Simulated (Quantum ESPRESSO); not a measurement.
# CsCl (Pm-3m): from Born charge to LO-TO splitting

How high does the longitudinal optical mode of CsCl (Pm-3m) lie, given the transverse one, the Born charge and ε∞?

Method: DFT LDA, scalar-relativistic, plane waves, PseudoDojo norm-conserving pseudopotentials, in Quantum ESPRESSO 7.5.

### 1. The relaxed structure

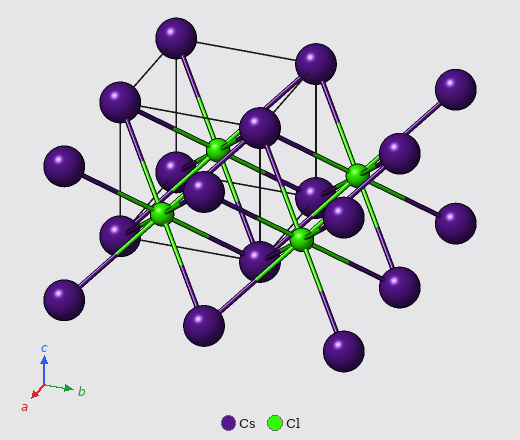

The starting structure, seen from a free direction (caesium purple, chlorine green). 2×2×1 cells are drawn. Some periodic images of atoms are drawn too.

Coordinates:

```cif
data_structure
_symmetry_space_group_name_H-M 'P 1'
_symmetry_Int_Tables_number 1
_cell_length_a 3.9678
_cell_length_b 3.9678
_cell_length_c 3.9678
_cell_angle_alpha 90.000
_cell_angle_beta 90.000
_cell_angle_gamma 90.000
_cell_volume 62.47
loop_
_atom_site_label
_atom_site_type_symbol
_atom_site_fract_x
_atom_site_fract_y
_atom_site_fract_z
_atom_site_occupancy
Cs1 Cs 0.00000 0.00000 0.00000 1
Cl2 Cl 0.50000 0.50000 0.50000 1
```

This is the cell after its relaxation at this level of theory, not the database cell from which that began.

### 2. What the response run gave

A linear-response run on the relaxed cell, with the response to an electric field; only its zone-centre results are used. Cutoff 56 Ry, k mesh 6×6×6.

What it wrote:

```text
[banners, grids, parts of the stress and lines that vanish by symmetry left out]
Program PHONON v.7.5
     Reading xml data from directory:

[...]
Exchange-correlation= PW
                           (   1   4   0   0   0   0   0)
[...]
kinetic-energy cut-off    =      56.0000  Ry
     charge density cut-off    =     224.0000  Ry
     convergence threshold     =      1.0E-18
[...]
Exchange-correlation= PW
                           (   1   4   0   0   0   0   0)
[...]
q = (   0.0000000   0.0000000   0.0000000 )
     49 Sym.Ops. (with q -> -q+G )
     G cutoff =  318.9962  (  23847 G-vectors)     FFT grid: ( 36, 36, 36)
     number of k points=    20
[...]
Mode symmetry, O_h (m-3m)  point group:
[...]
Dielectric constant
[...]
End of electric fields calculation
          Dielectric constant in cartesian axis
          (       3.165645691       0.000000000       0.000000000 )
          (       0.000000000       3.165645691       0.000000000 )
          (       0.000000000       0.000000000       3.165645691 )
          Effective charges (d Force / dE) in cartesian axis without acoustic sum rule applied (asr)
           atom    1  Cs    Mean Z*:        1.35055
      Ex  (        1.35055        0.00000        0.00000 )
      Ey  (        0.00000        1.35055        0.00000 )
      Ez  (        0.00000        0.00000        1.35055 )
           atom    2  Cl    Mean Z*:       -1.35330
      Ex  (       -1.35330        0.00000        0.00000 )
      Ey  (        0.00000       -1.35330        0.00000 )
      Ez  (        0.00000        0.00000       -1.35330 )
          Effective charges Sum: Mean:       -0.00275
[...]
Effective charges (d Force / dE) in cartesian axis with asr applied:
           atom    1  Cs    Mean Z*:        1.35193
[...]
atom    2  Cl    Mean Z*:       -1.35193
[...]
Representation #   1 modes #   1   2   3
[...]
End of self-consistent calculation
     Convergence has been achieved
     Representation #   2 modes #   4   5   6
[...]
End of self-consistent calculation
     Convergence has been achieved
[...]
Dielectric constant in cartesian axis
          (       3.165645691       0.000000000       0.000000000 )
          (       0.000000000       3.165645691       0.000000000 )
          (       0.000000000       0.000000000       3.165645691 )
          Effective charges (d Force / dE) in cartesian axis without acoustic sum rule applied (asr)
           atom    1  Cs    Mean Z*:        1.35055
      Ex  (        1.35055        0.00000        0.00000 )
      Ey  (        0.00000        1.35055        0.00000 )
      Ez  (        0.00000        0.00000        1.35055 )
           atom    2  Cl    Mean Z*:       -1.35330
      Ex  (       -1.35330        0.00000        0.00000 )
      Ey  (        0.00000       -1.35330        0.00000 )
      Ez  (        0.00000        0.00000       -1.35330 )
          Effective charges Sum: Mean:       -0.00275
[...]
Effective charges (d Force / dE) in cartesian axis with asr applied:
           atom    1  Cs    Mean Z*:        1.35193
[...]
atom    2  Cl    Mean Z*:       -1.35193
[...]
q = (    0.000000000   0.000000000   0.000000000 )
[...]
freq (    1) =       0.013349 [THz] =       0.445274 [cm-1]
     freq (    2) =       0.013349 [THz] =       0.445274 [cm-1]
     freq (    3) =       0.013349 [THz] =       0.445274 [cm-1]
     freq (    4) =       3.336732 [THz] =     111.301397 [cm-1]
     freq (    5) =       3.336732 [THz] =     111.301397 [cm-1]
     freq (    6) =       3.336732 [THz] =     111.301397 [cm-1]
[...]
Mode symmetry, O_h (m-3m)  point group:
     freq (   1-   3) =          0.4  [cm-1]   --> T_1u G_15  G_4- I
     freq (   4-   6) =        111.3  [cm-1]   --> T_1u G_15  G_4- I

   JOB DONE.
```

```tsv
quantity	value
cell volume Ω (Å³)	62.467
mass of Cs (u)	132.905
mass of Cl (u)	35.450
Born charge of Cs, raw (e)	1.351
Born charge of Cl, raw (e)	-1.353
ε∞	3.166
ω(TO) after the sum rule (cm⁻¹)	111.3
```

### 3. The calculation

The charges must sum to zero over the cell; taking off their mean, -0.001 e, leaves Z* = 1.352 e on Cs. In the polar mode Cs moves against Cl, so the reduced mass is μ = 132.91 × 35.45 / 168.36 = 27.985 u.

A longitudinal wave builds up a field that adds to the restoring force: ω(LO)² = ω(TO)² + 4π Z*² / (μ Ω ε∞), in Hartree atomic units. With μ = 51014 electron masses and Ω = 421.55 bohr³ the second term is 3.3739e-07 Ha², or 16252 cm⁻² (1 Ha = 219474.6 cm⁻¹).

So ω(LO) = √(12388 + 16252) = 169.2 cm⁻¹, and by the Lyddane-Sachs-Teller relation ε₀ = ε∞ (ω(LO)/ω(TO))² = 7.32.

### 4. Check against the program

The analysis program adds the same non-analytic term to the full matrix, here for q along (1 0 0).

What it wrote:

```text
[banner, memory and clock lines left out]
Program DYNMAT v.7.5

     Reading Dynamical Matrix from file g.dyn
     ...Force constants read
     ...epsilon and Z* read

     Polarizability (A^3 units)
     multiply by 0.580760 for Clausius-Mossotti correction
        10.765317    0.000000    0.000000
         0.000000   10.765317    0.000000
         0.000000    0.000000   10.765317

     IR activities are in (D/A)^2/amu units

# mode   [cm-1]    [THz]      IR
    1      0.00    0.0000    0.0000
    2      0.00    0.0000    0.0000
    3      0.00    0.0000    0.0000
    4    111.30    3.3368    1.5068
    5    111.30    3.3368    1.5068
    6    169.23    5.0734    1.5068
```

ε₀ comes from the program's run without a direction of q.

```tsv
quantity	by hand	program
ω(LO) (cm⁻¹)	169.2	169.2
ε₀	7.32	7.32
```

### 5. Results

```yaml
to_mode: 111.3 cm⁻¹
lo_mode: 169.2 cm⁻¹
static_dielectric_constant: 7.318
```

The LO mode of CsCl (Pm-3m) lies at 169 cm⁻¹, 58 cm⁻¹ above the TO mode; the formula meets the program within 0.1 cm⁻¹, as it must for a cubic crystal with one polar mode. ω(LO)² − ω(TO)² goes with Z*²/ε∞: an error of 5 % in ε∞ would move the LO mode by 2.3 cm⁻¹, and semilocal functionals tend to overestimate ε∞. These are harmonic values at zero temperature, at the volume of this functional, for the structure held cubic; stability elsewhere in the zone is no part of this calculation.

Wall times in the study that this comes from, which may hold more runs than are used here (LDA, CsCl, 2 atoms, k-mesh 6×6×6, cutoff 56 Ry), on shared hosts:

| program | run | hardware | runs | wall time |
| --- | --- | --- | --- | --- |
| Quantum ESPRESSO's pw.x | SCF | 4 MPI ranks of Intel Xeon at 2.70GHz | 1 | 4.5 s |
| Quantum ESPRESSO's ph.x | phonons by linear response | 4 MPI ranks of Intel Xeon at 2.70GHz | 1 | 47 s |
| Quantum ESPRESSO's dynmat.x | zone-centre modes, IR and Raman | 1 thread of Intel Xeon at 2.70GHz | 2 | 0.68 to 0.69 s each |

Each time is that of one step. Some steps read the files of earlier runs, which need not all be listed here.

[Host names and launcher messages were left out of these logs when they were recorded.]

[Logs are printed without paths, hosts, clocks, repeated set-up lines and the standing remarks that a program may print on its own settings, such as how far it seeks lower states.]

[Hosts, paths, dates, database ids (printed as entryN), source tags and the programs' standing remarks are cut or masked in the printed files.]
